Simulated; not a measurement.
# The substitutional impurity vanadium_Ca in CaC2 (C2/m) at charge −1

Aim: the structure, spin and electronic states of vanadium_Ca in CaC2 (C2/m) with charge −1. The model is a cell of 144 host atoms with 1 Ca taken out and 1 V put in.

Program: an electronic-structure code. Level of theory: plane-wave PAW DFT, PBEsol; relaxation and single points of a defect supercell at fixed charge in a uniform background. Results are calculated unless marked as measured.

## Step 1: Starting point

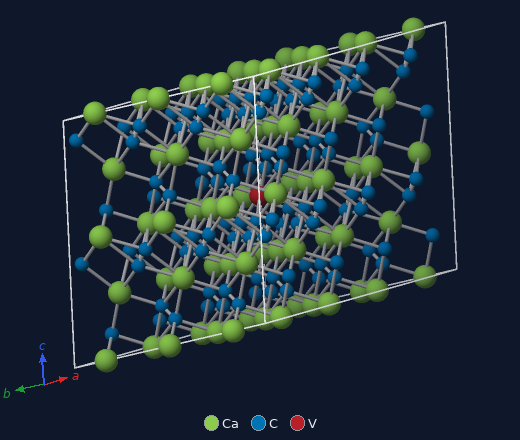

The starting structure, seen from a free direction (calcium green, carbon blue, vanadium red). Some periodic images of atoms are drawn too.

The cell holds 144 atoms: 47 Ca, 96 C and 1 V. Cell: a = 15.111 Å, b = 12.025 Å, c = 14.690 Å, α = 104.8°, β = 90.0°, γ = 118.1°. It derives from CaC2 (space group C2/m). Nearest the centre at fractional (0.550, 0.467, 0.623): V91 at 0.00 Å, C96 at 2.54 Å, C57 at 2.58 Å, C93 at 2.58 Å, C48 at 2.68 Å, C84 at 2.68 Å, C94 at 2.71 Å, C45 at 2.73 Å. The cell carries charge −1.

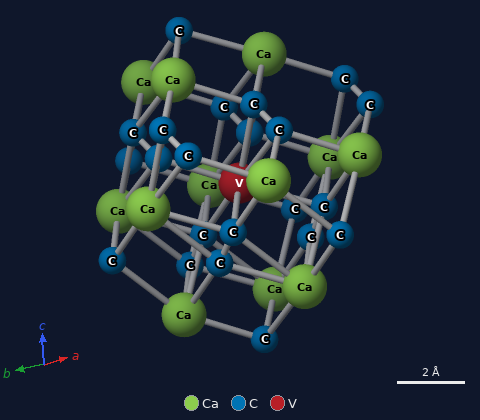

The atoms within 5 Å of the centre.

Screening for the image-charge correction: ε∞ = principal values (3.70, 4.21, 4.34), ε0 = principal values (8.41, 9.15, 10.14), from a response run on this crystal (DFPT, PBEsol) at that run's own cell.

The cell's shortest repeat is 12.0 Å.

## Step 2: Geometry, PBEsol

Each atom starts 0.08 Å or so off its site in a random direction. Forces are taken at the zone centre alone. The cell holds 1 electron more than the neutral one, with a uniform background that keeps it neutral on the whole.

qm1.relax_smeared/input.yaml reads:

```yaml
crystal:
  lattice:
    - [0.0, -15.11062313, 0.0]
    - [-10.60621264, 5.66648367, -0.0045934]
    - [4.26982493, 0.0, -14.05625612]
  atoms:
    - { symbol: Ca, position: [0.05017811, 0.1338083, 0.12330897] }
    - { symbol: Ca, position: [0.19982189, 0.19952503, 0.37669103] }
[... 6 atom lines left out ...]
    - { symbol: C, position: [0.22993625, 0.27982999, 0.71730811] }
[... 28 atom lines left out ...]
    - { symbol: Ca, position: [0.44982189, 0.19952503, 0.37669103] }
    - { symbol: C, position: [0.47993625, 0.27982999, 0.21730811] }
[... 1 atom line left out ...]
    - { symbol: C, position: [0.38728124, 0.03274999, 0.47050864] }
[... 1 atom line left out ...]
    - { symbol: Ca, position: [0.30017811, 0.1338083, 0.62330897] }
    - { symbol: Ca, position: [0.44982189, 0.19952503, 0.87669103] }
    - { symbol: C, position: [0.47993625, 0.27982999, 0.71730811] }
[... 2 atom lines left out ...]
    - { symbol: C, position: [0.36271876, 0.30058335, 0.52949136] }
[... 1 atom line left out ...]
    - { symbol: Ca, position: [0.44982189, 0.53285837, 0.37669103] }
[... 2 atom lines left out ...]
    - { symbol: C, position: [0.38728124, 0.36608332, 0.47050864] }
[... 1 atom line left out ...]
    - { symbol: Ca, position: [0.30017811, 0.46714163, 0.62330897] }
    - { symbol: Ca, position: [0.44982189, 0.53285837, 0.87669103] }
    - { symbol: C, position: [0.47993625, 0.61316332, 0.71730811] }
    - { symbol: C, position: [0.27006375, 0.38683668, 0.78269189] }
    - { symbol: C, position: [0.38728124, 0.36608332, 0.97050864] }
    - { symbol: C, position: [0.36271876, 0.63391668, 0.52949136] }
[... 4 atom lines left out ...]
    - { symbol: C, position: [0.38728124, 0.69941665, 0.47050864] }
[... 6 atom lines left out ...]
    - { symbol: C, position: [0.36271876, 0.96725001, 0.52949136] }
[... 1 atom line left out ...]
    - { symbol: Ca, position: [0.69982189, 0.19952503, 0.37669103] }
[... 4 atom lines left out ...]
    - { symbol: Ca, position: [0.55017811, 0.1338083, 0.62330897] }
[... 1 atom line left out ...]
    - { symbol: C, position: [0.72993625, 0.27982999, 0.71730811] }
[... 2 atom lines left out ...]
    - { symbol: C, position: [0.61271876, 0.30058335, 0.52949136] }
[... 1 atom line left out ...]
    - { symbol: Ca, position: [0.69982189, 0.53285837, 0.37669103] }
[... 1 atom line left out ...]
    - { symbol: C, position: [0.52006375, 0.38683668, 0.28269189] }
    - { symbol: C, position: [0.63728124, 0.36608332, 0.47050864] }
    - { symbol: C, position: [0.61271876, 0.63391668, 0.02949136] }
    - { symbol: V, position: [0.55017811, 0.46714163, 0.62330897] }
    - { symbol: Ca, position: [0.69982189, 0.53285837, 0.87669103] }
    - { symbol: C, position: [0.72993625, 0.61316332, 0.71730811] }
    - { symbol: C, position: [0.52006375, 0.38683668, 0.78269189] }
    - { symbol: C, position: [0.63728124, 0.36608332, 0.97050864] }
    - { symbol: C, position: [0.61271876, 0.63391668, 0.52949136] }
[... 4 atom lines left out ...]
    - { symbol: C, position: [0.63728124, 0.69941665, 0.47050864] }
[... 1 atom line left out ...]
    - { symbol: Ca, position: [0.55017811, 0.80047497, 0.62330897] }
    - { symbol: Ca, position: [0.69982189, 0.8661917, 0.87669103] }
    - { symbol: C, position: [0.72993625, 0.94649665, 0.71730811] }
    - { symbol: C, position: [0.52006375, 0.72017001, 0.78269189] }
    - { symbol: C, position: [0.63728124, 0.69941665, 0.97050864] }
[... 19 atom lines left out ...]
    - { symbol: Ca, position: [0.80017811, 0.46714163, 0.62330897] }
[... 2 atom lines left out ...]
    - { symbol: C, position: [0.77006375, 0.38683668, 0.78269189] }
[... 1 atom line left out ...]
    - { symbol: C, position: [0.86271876, 0.63391668, 0.52949136] }
[... 4 atom lines left out ...]
    - { symbol: C, position: [0.88728124, 0.69941665, 0.47050864] }
[... 1 atom line left out ...]
    - { symbol: Ca, position: [0.80017811, 0.80047497, 0.62330897] }
[... 2 atom lines left out ...]
    - { symbol: C, position: [0.77006375, 0.72017001, 0.78269189] }
[... 1 atom line left out ...]
    - { symbol: C, position: [0.86271876, 0.96725001, 0.52949136] }
  host:
    repeats: [4, 3, 2]
    atoms:
      - { symbol: Ca, position: [0.20071245, 0.4014249, 0.24661794] }
      - { symbol: Ca, position: [0.79928755, 0.5985751, 0.75338206] }
      - { symbol: C, position: [0.91974498, 0.83948996, 0.43461623] }
      - { symbol: C, position: [0.08025502, 0.16051004, 0.56538377] }
      - { symbol: C, position: [0.54912498, 0.09824996, 0.94101729] }
      - { symbol: C, position: [0.45087502, 0.90175004, 0.05898271] }
total_charge: -1
basis:
  ecutwfc: 420
  xc_grid: 2
hamiltonian:
  xc: pbesol
kpoints:
  mp_grid: { grid: [1, 1, 1] }
scf:
  occupations: { method: fermi_dirac, width: 0.01 }
  max_iter: 80
output:
  forces: true
  charged_corrections:
    epsilon: [[4.32, 0.0, -0.05], [0.0, 3.7, 0.0], [-0.05, 0.0, 4.23]]
    static_epsilon: [[8.89, 0.0, 0.78], [0.0, 9.15, 0.0], [0.78, 0.0, 9.66]]
    defect_position: [0.550178, 0.467142, 0.623309]
relax:
  f_tol: 0.01
  max_steps: 80
  random_displacement: { amplitude: 0.08, seed: 7 }
checkpoint:
  write: "../qm1.relax_smeared.run"
  compress: false
  write_wavefunctions: true
  write_every: 100000
```

Command:

```
$ dft run input.yaml --threads 4 --pin off --max-ram 15073MiB --backend cpu --events-out ev --progress --plain --runs-dir out
```

Numbers of over 12 decimals in the logs are rounded to 6 here.

What it wrote:

```text
[... repeated set-up lines and file paths are left out, and long positions are rounded to six places ...]
Engine: dft, aarch64-unknown-linux-gnu
Pseudopotentials: kind: paw
Pseudopotential: Ca, paw, valence charge 10, recommended cutoff 420 eV (normal), Ca.paw
Pseudopotential: C, paw, valence charge 4, recommended cutoff 420 eV (normal), C.paw
Pseudopotential: V, paw, valence charge 13, recommended cutoff 420 eV (normal), V.paw
Functional definition: PBEsol
  exchange = pbesol_x
  correlation = pbesol_c
Crystal: 144 atoms, lattice volume = 2253.043 Å³
Basis set: ecut = 420 eV, 44029 PW (Γ), exchange–correlation on 216×162×200 points (8 copies of the dense FFT grid, shifted against one another)
Bands: 578, of which v1, the nominal top of the filled ones, is band 434 counted from 1 (433 counted from 0)
Symmetry: 1 space group operations
k-points: 1
Non-local potential: Ca, projectors of the file, l = 0: 3, l = 1: 2, l = 2: 2
Non-local potential: C, projectors of the file, l = 0: 2, l = 1: 2, l = 2: 1
Non-local potential: V, projectors of the file, l = 0: 3, l = 1: 2, l = 2: 3, l = 3: 1
PAW form: soft (Blöchl's): semilocal exchange-correlation on the pseudo side does not see the compensation charge
PAW frozen core: Ca, regenerated for the run's functional, and the local potential with it (the file was generated under x = pbe(κ = 0.804, μ = 0.219515), c = pbe(β = 0.066725))
PAW frozen core: C, regenerated for the run's functional, and the local potential with it (the file was generated under x = pbe(κ = 0.804, μ = 0.219515), c = pbe(β = 0.066725))
PAW frozen core: V, regenerated for the run's functional, and the local potential with it (the file was generated under x = pbe(κ = 0.804, μ = 0.219515), c = pbe(β = 0.066725))
PAW one-centre angular grid: Ca, 110 points (default); XC on 64 Gauss nodes
PAW one-centre angular grid: C, 110 points (default); XC on 64 Gauss nodes
PAW one-centre angular grid: V, 590 points (default); XC on 64 Gauss nodes
Initial density: superposition of atomic densities (neutral atoms scaled as one to the charged cell's electrons: chi_scale 0, normalization atom), corrected by the library's trained network
Initial wavefunctions: pseudopotential atomic-orbital guess
Functional: x = pbesol(κ = 0.804, μ = 0.123457), c = pbesol(β = 0.046)
SCF iter   1: F=—  HF=-110843.090399 eV  |F-HF|=—  |Δ(HF+E_count)|=         —  Δρ=1.10e-2  dr2=2.29e0  ethr=1.77e-3  ⟨swp⟩=7.0  Hψ=2366  notcnv=0  defer=75
preconditioner: auto → Resta (q_TF=auto, 2.327 Å⁻¹)  ε∞=3.2  [insulator: Δε(μ)=0.307 eV  Ē_g=14.499 eV  σ=0.010 eV  W_gap=1.00  n_scr=482 (ndim 8)  ℏωp=21.7 eV  f_vac=0.000  D(μ)=0.00/eV (n_scr^D=0)  ε∞_Penn≈3.2]
SCF iter   2: F=—  HF=-110842.556779 eV  |F-HF|=—  |Δ(HF+E_count)|=   5.34e-1  Δρ=5.53e-3  dr2=4.11e-1  ethr=2.64e-4  ⟨swp⟩=2.0  Hψ=1111  notcnv=0  defer=132
SCF iter   3: F=—  HF=-110842.592380 eV  |F-HF|=—  |Δ(HF+E_count)|=   3.56e-2  Δρ=6.60e-3  dr2=6.24e-1  ethr=4.73e-5  ⟨swp⟩=5.0  Hψ=904  notcnv=0  defer=132
SCF iter   4: F=—  HF=-110842.542246 eV  |F-HF|=—  |Δ(HF+E_count)|=   5.01e-2  Δρ=9.36e-3  dr2=2.35e0  ethr=4.73e-5  ⟨swp⟩=3.0  Hψ=1563  notcnv=0  defer=136  recentre
SCF iter   5: F=—  HF=-110842.522887 eV  |F-HF|=—  |Δ(HF+E_count)|=   1.94e-2  Δρ=5.21e-3  dr2=3.76e-1  ethr=4.73e-5  ⟨swp⟩=3.0  Hψ=885  notcnv=0  defer=136
SCF iter   6: F=—  HF=-110842.570310 eV  |F-HF|=—  |Δ(HF+E_count)|=   4.74e-2  Δρ=1.40e-2  dr2=2.32e0  ethr=4.33e-5  ⟨swp⟩=2.0  Hψ=1108  notcnv=0  defer=135  recentre
SCF iter   7: F=—  HF=-110842.516896 eV  |F-HF|=—  |Δ(HF+E_count)|=   5.34e-2  Δρ=9.14e-3  dr2=1.06e0  ethr=4.33e-5  ⟨swp⟩=2.0  Hψ=881  notcnv=0  defer=135
SCF iter   8: F=—  HF=-110842.511182 eV  |F-HF|=—  |Δ(HF+E_count)|=   5.71e-3  Δρ=4.52e-3  dr2=1.87e-1  ethr=4.33e-5  ⟨swp⟩=2.0  Hψ=882  notcnv=0  defer=135
SCF iter   9: F=—  HF=-110842.507039 eV  |F-HF|=—  |Δ(HF+E_count)|=   4.14e-3  Δρ=3.94e-3  dr2=1.69e-1  ethr=2.15e-5  ⟨swp⟩=1.0  Hψ=443  notcnv=0  defer=135
SCF iter  10: F=—  HF=-110842.497655 eV  |F-HF|=—  |Δ(HF+E_count)|=   9.38e-3  Δρ=7.67e-4  dr2=6.83e-3  ethr=1.95e-5  ⟨swp⟩=2.0  Hψ=881  notcnv=0  defer=135
SCF iter  11: F=—  HF=-110842.497574 eV  |F-HF|=—  |Δ(HF+E_count)|=   8.08e-5  Δρ=5.76e-4  dr2=4.09e-3  ethr=7.87e-7  ⟨swp⟩=2.0  Hψ=444  notcnv=0  defer=135
SCF iter  12: F=—  HF=-110842.497500 eV  |F-HF|=—  |Δ(HF+E_count)|=   7.41e-5  Δρ=9.07e-5  dr2=8.90e-5  ethr=4.71e-7  ⟨swp⟩=1.0  Hψ=443  notcnv=0  defer=135
SCF iter  13: F=—  HF=-110842.497599 eV  |F-HF|=—  |Δ(HF+E_count)|=   9.85e-5  Δρ=1.73e-4  dr2=3.54e-4  ethr=1.03e-8  ⟨swp⟩=2.0  Hψ=1013  notcnv=0  defer=135
SCF iter  14: F=—  HF=-110842.497590 eV  |F-HF|=—  |Δ(HF+E_count)|=   8.05e-6  Δρ=4.62e-5  dr2=2.31e-5  ethr=1.03e-8  ⟨swp⟩=2.0  Hψ=878  notcnv=0  defer=135
SCF iter  15: F=—  HF=-110842.497590 eV  |F-HF|=—  |Δ(HF+E_count)|=   5.53e-7  Δρ=2.07e-5  dr2=3.81e-6  ethr=2.66e-9  ⟨swp⟩=2.0  Hψ=445  notcnv=0  defer=135
SCF iter  16: F=-110842.497589 eV  HF=-110842.497590 eV  |F-HF|=1.15e-6  |Δ(HF+E_count)|=   9.02e-8  Δρ=1.07e-5  dr2=1.41e-6  ethr=2.88e-10  ⟨swp⟩=3.0  Hψ=1018  notcnv=0
SCF 1 converged in 16 iterations: F = -110842.497589 eV  dr2 = 1.41e-6
  greatest PAW one-centre occupation: 0.999 electrons in one spin orbital (limit 2), on the V atom at site 90 (counted from 0), in its partial waves of l = 0
relax step   1: F+E_penalty+E_count = -110842.49758866 eV  Δ(F+E_penalty+E_count) = +0.000e0 eV  max|allowed force component| = 1.169e1 eV/Å  Δτ_max = 0.0000 Å  (16 SCF iters, dr2 threshold 2.50e-6 eV, accepted)
[... the SCF cycles and remarks between the steps are left out from here to the last step ...]
relax step   2: F+E_penalty+E_count = -110852.12622699 eV  Δ(F+E_penalty+E_count) = -9.629e0 eV  max|allowed force component| = 1.633e0 eV/Å  Δτ_max = 0.1949 Å  (13 SCF iters, dr2 threshold 1.00e-4 eV, accepted)
relax step   3: F+E_penalty+E_count = -110853.47541497 eV  Δ(F+E_penalty+E_count) = -1.349e0 eV  max|allowed force component| = 1.241e0 eV/Å  Δτ_max = 0.1948 Å  (11 SCF iters, dr2 threshold 1.00e-4 eV, accepted)
relax step   4: F+E_penalty+E_count = -110853.90611163 eV  Δ(F+E_penalty+E_count) = -4.307e-1 eV  max|allowed force component| = 1.377e0 eV/Å  Δτ_max = 0.1923 Å  (8 SCF iters, dr2 threshold 9.63e-5 eV, accepted)
relax step   5: F+E_penalty+E_count = -110854.09833012 eV  Δ(F+E_penalty+E_count) = -1.922e-1 eV  max|allowed force component| = 7.743e-1 eV/Å  Δτ_max = 0.0756 Å  (6 SCF iters, dr2 threshold 1.00e-4 eV, accepted)
relax step   6: F+E_penalty+E_count = -110854.18153324 eV  Δ(F+E_penalty+E_count) = -8.320e-2 eV  max|allowed force component| = 4.735e-1 eV/Å  Δτ_max = 0.0957 Å  (6 SCF iters, dr2 threshold 1.00e-4 eV, accepted)
relax step   7: F+E_penalty+E_count = -110854.20774048 eV  Δ(F+E_penalty+E_count) = -2.621e-2 eV  max|allowed force component| = 1.601e-1 eV/Å  Δτ_max = 0.0597 Å  (6 SCF iters, dr2 threshold 7.09e-5 eV, accepted)
relax step   8: F+E_penalty+E_count = -110854.21356813 eV  Δ(F+E_penalty+E_count) = -5.828e-3 eV  max|allowed force component| = 6.731e-2 eV/Å  Δτ_max = 0.0221 Å  (6 SCF iters, dr2 threshold 2.93e-6 eV, accepted)
relax step   9: F+E_penalty+E_count = -110854.19246264 eV  Δ(F+E_penalty+E_count) = +2.111e-2 eV  max|allowed force component| = 2.052e-1 eV/Å  Δτ_max = 0.0457 Å  (7 SCF iters, dr2 threshold 5.18e-7 eV, rejected (line search))
relax step  10: F+E_penalty+E_count = -110854.21588268 eV  Δ(F+E_penalty+E_count) = -2.315e-3 eV  max|allowed force component| = 2.495e-2 eV/Å  Δτ_max = 0.0219 Å  (7 SCF iters, accepted)
relax step  11: F+E_penalty+E_count = -110854.21613457 eV  Δ(F+E_penalty+E_count) = -2.519e-4 eV  max|allowed force component| = 1.070e-2 eV/Å  Δτ_max = 0.0069 Å  (6 SCF iters, accepted)
SCF iter   1: F=—  HF=-110854.216367 eV  |F-HF|=—  |Δ(HF+E_count)|=         —  Δρ=1.66e-4  dr2=3.36e-4  ethr=3.84e-7  ⟨swp⟩=5.0  Hψ=1273  notcnv=0  defer=132
SCF iter   2: F=—  HF=-110854.216261 eV  |F-HF|=—  |Δ(HF+E_count)|=   1.06e-4  Δρ=7.92e-5  dr2=6.37e-5  ethr=3.87e-8  ⟨swp⟩=2.0  Hψ=860  notcnv=0  defer=132
SCF iter   3: F=—  HF=-110854.216247 eV  |F-HF|=—  |Δ(HF+E_count)|=   1.40e-5  Δρ=1.04e-5  dr2=1.47e-6  ethr=7.34e-9  ⟨swp⟩=2.0  Hψ=832  notcnv=0  defer=132
SCF iter   4: F=—  HF=-110854.216247 eV  |F-HF|=—  |Δ(HF+E_count)|=   2.21e-8  Δρ=2.27e-6  dr2=1.47e-7  ethr=1.70e-10  ⟨swp⟩=2.0  Hψ=880  notcnv=0  defer=132
iter 5 did not close the SCF: its close was put off for the readings that it lacked (scf_convergence_deferred on its scf_iter line)
SCF iter   5: F=-110854.216247 eV  HF=-110854.216247 eV  |F-HF|=5.25e-9  |Δ(HF+E_count)|=  6.11e-10  Δρ=7.84e-7  dr2=1.46e-8  ethr=1.69e-11  ⟨swp⟩=2.0  Hψ=880  notcnv=0  defer=132
SCF iter   6: F=-110854.216247 eV  HF=-110854.216247 eV  |F-HF|=7.86e-10  |Δ(HF+E_count)|=   1.57e-9  Δρ=3.34e-7  dr2=1.55e-9  ethr=1.68e-12  ⟨swp⟩=2.0  Hψ=1464  notcnv=0
SCF 12 converged in 6 iterations: F = -110854.216247 eV  dr2 = 1.55e-9
relax step  12: F+E_penalty+E_count = -110854.21624717 eV  Δ(F+E_penalty+E_count) = -1.126e-4 eV  max|allowed force component| = 4.188e-3 eV/Å  Δτ_max = 0.0018 Å  (6 SCF iters, accepted)
NSCF: frozen V_eff on 1 k-points
the band table was solved once a step of the walk had ended and its energy, with any forces and stress, was formed, with the checks that follow a solve (2220 applications of the Hamiltonian). They found nothing against the state; [...]
SCF converged after 6 iterations
Free energy (F): -110854.216247 eV
Harris-Foulkes:  -110854.216247 eV  (|F-HF|=7.86e-10)
Internal energy: -110854.216247 eV  (E = F + TS)
E sigma→0 (E₀):  -110854.216247 eV
Fermi energy:    6.549755 eV
--- Per-component energies (eV) ---
  E_band       = -7260.348891
  E_kinetic    = 21689.429085
  E_local      = -47122.331676  (includes V_loc(G=0)·N_el)
  E_nonlocal   = 5687.264200
  E_hartree    = 15042.769987
  E_xc         = -11014.858808
  E_vxc        = -13756.902890  (∫ρ·V_xc dr)
  E_paw        = -49530.387403  (= ΣΔE_a)
  E_vpaw       = -3843.347373  (= ΣTr[D̂ρ^β])
  E_aug_tail   = 0.000636  (compensation charges beyond the density's cutoff)
  E_ewald      = -45613.860929
  E_core_change = 7.758661  (= ΣΔE_core)
  E_smearing   = -0.000000  (= −TS)
  E_closure    = 0.000000  (closes the sum)
  E_deformation_potential = -14.416392  (in the stress; not in F)
  Σ components = -110854.216247   (vs F -110854.216247, Δ=0.00e0)
--- Forces (eV/Å), atoms counted from 1 ---
  atom   1  Ca     0.00047901    -0.00015391    -0.00020689
  atom   2  Ca     0.00028265    -0.00027412     0.00053510
  [... 42 atoms left out ...]
  atom  45  C     -0.00061051    -0.00143202    -0.00012200
  [... 2 atoms left out ...]
  atom  48  C      0.00234900     0.00029184    -0.00415398
  [... 4 atoms left out ...]
  atom  53  C     -0.00332586    -0.00195946    -0.00006404
  [... 3 atoms left out ...]
  atom  57  C     -0.00223842     0.00120538    -0.00276120
  [... 26 atoms left out ...]
  atom  84  C      0.00249534    -0.00059823    -0.00243716
  [... 4 atoms left out ...]
  atom  89  C     -0.00300577    -0.00011842     0.00125174
  [... 1 atom left out ...]
  atom  91  V      0.00194393     0.00207563     0.00223008
  [... 1 atom left out ...]
  atom  93  C     -0.00089402    -0.00193475    -0.00414640
  atom  94  C     -0.00105538     0.00175095     0.00061569
  [... 1 atom left out ...]
  atom  96  C     -0.00176491     0.00015371    -0.00026554
  [... 48 atoms left out ...]
  max |Σ_I F_I| component: 4.84e-6 eV/Å
--- Charged-cell corrections in eV (Makov–Payne, q = -1.000 e, ε = [[8.890, 0.000, 0.780], [0.000, 9.150, 0.000], [0.780, 0.000, 9.660]]) ---
  F (periodic)     = -110854.216247  (uncorrected; the corrections below are reported, never added to it)
  E_corr1          = +0.169697  (monopole, q²α_M/2ε̄L, of the cell on which ε is isotropic)
  F Makov-Payne    = -110854.046550  (F + E_corr1; no measured alignment; for a localised charge, not one spread in a band: unchecked)
  no potential alignment in this run, which stands beside a crystal: run the host's input off dft write-host-input, and read the two finished runs by dft place-levels (neither reads a slab, a wire or a sheet, whose cell leaves a vacuum)
--- Band table (eV) ---
  k-point 0: bands = ["-57.7091", "-34.0662", "-33.7814", "-33.7412", [... 570 left out ...] "11.3272", "11.3318", "11.3587", "11.3837"]
--- Relaxed structure (12 steps of the walk, 11 accepted, 0 SCFs on fresh bases) ---
  F+E_penalty+E_count = -110854.21624717 eV   max|allowed force component| = 4.188e-3 eV/Å
  atoms:
    - { symbol: Ca, position: [0.048955, 0.130231, 0.121759] }
    - { symbol: Ca, position: [0.207650, 0.210391, 0.382959] }
    [... 42 atoms left out ...]
    - { symbol: C, position: [0.481539, 0.278256, 0.722742] }
    [... 2 atoms left out ...]
    - { symbol: C, position: [0.392365, 0.329146, 0.550174] }
    [... 4 atoms left out ...]
    - { symbol: C, position: [0.408121, 0.389384, 0.485853] }
    [... 3 atoms left out ...]
    - { symbol: C, position: [0.515630, 0.601267, 0.698438] }
    [... 26 atoms left out ...]
    - { symbol: C, position: [0.606029, 0.325234, 0.546089] }
    [... 4 atoms left out ...]
    - { symbol: C, position: [0.634817, 0.388672, 0.484189] }
    [... 1 atom left out ...]
    - { symbol: V, position: [0.553159, 0.477031, 0.595950] }
    [... 1 atom left out ...]
    - { symbol: C, position: [0.684216, 0.599642, 0.698008] }
    - { symbol: C, position: [0.517795, 0.387249, 0.785807] }
    [... 1 atom left out ...]
    - { symbol: C, position: [0.601846, 0.605823, 0.523957] }
    [... 48 atoms left out ...]
```

Elapsed: 7.9 min, on 4 threads of Arm Neoverse V1, shared host; peak memory 3.8 GiB.

(Continued in part 2 of 2.)

[Logs are printed without paths, hosts, clocks, repeated set-up lines and the standing remarks that a program may print on its own settings, such as how far it seeks lower states.]

[Hosts, paths, dates, database ids (printed as entryN), source tags and the programs' standing remarks are cut or masked in the printed files.]

[A defect's name tells the site on which it was built; relaxed atoms can leave that site.]

[For some hosts the program warned that the k-mesh of the response run may be too coarse for force constants and the static dielectric constant; such warnings are not shown here.]
